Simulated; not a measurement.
# TiO₂: Seebeck coefficient of electrons by PBEsol and r²SCAN

TiO₂, trigonal, space group R3̄m (No. 166), with a = 2.958 Å and c = 17.659 Å. The same cell, computed in the unnamed code with PBEsol and r²SCAN; rigid bands, constant relaxation time.

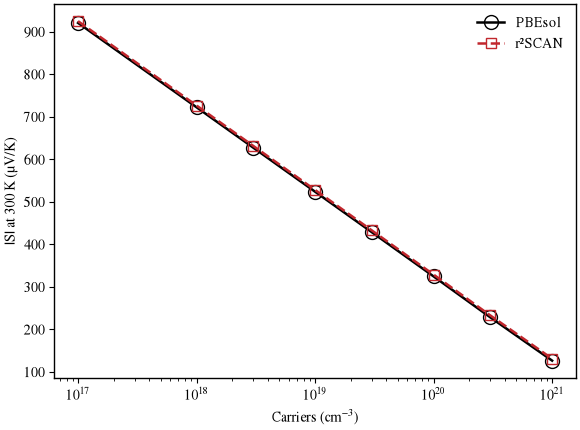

```
functional  gap (eV)  |S| at 10²⁰ cm⁻³ (µV/K)
    PBEsol      2.72                      324
    r²SCAN      3.12                      329
```

The gap ranges from 2.72 to 3.12 eV, but |S| of electrons at 10²⁰ cm⁻³ differs by only 4 µV/K: with one kind of carrier S depends on the shape of its own band edge, not on the gap. TiO₂ normally takes another structure (P4₂/mnm).

Measured cost of this study's runs, whether or not they are used above (unnamed code, TiO2, 3 atoms, k-mesh 9×9×9, cutoff 600 eV), all on 4 threads of Arm Neoverse V2, shared host:

| run | level | dense mesh | runs | wall time |
| --- | --- | --- | --- | --- |
| SCF | PBEsol | – | 1 | 1.9 s |
| cell relaxation | PBEsol | – | 3 | 3.3 to 29 s each |
| SCF, dense-mesh levels and bands, from a saved state | PBEsol | 12×12×12 | 1 | 3.6 s |
| SCF and states at listed k-points, from a saved state | PBEsol | – | 3 | 1.5 to 4.1 s each |
| SCF | r2SCAN | – | 1 | 3.6 s |
| SCF, dense-mesh levels and bands, from a saved state | r2SCAN | 12×12×12 | 1 | 5.9 s |
| SCF and states at listed k-points, from a saved state | r2SCAN | – | 3 | 2.7 to 6.8 s each |

Each time is that of one step. Some steps read the files of earlier runs, which need not all be listed here.
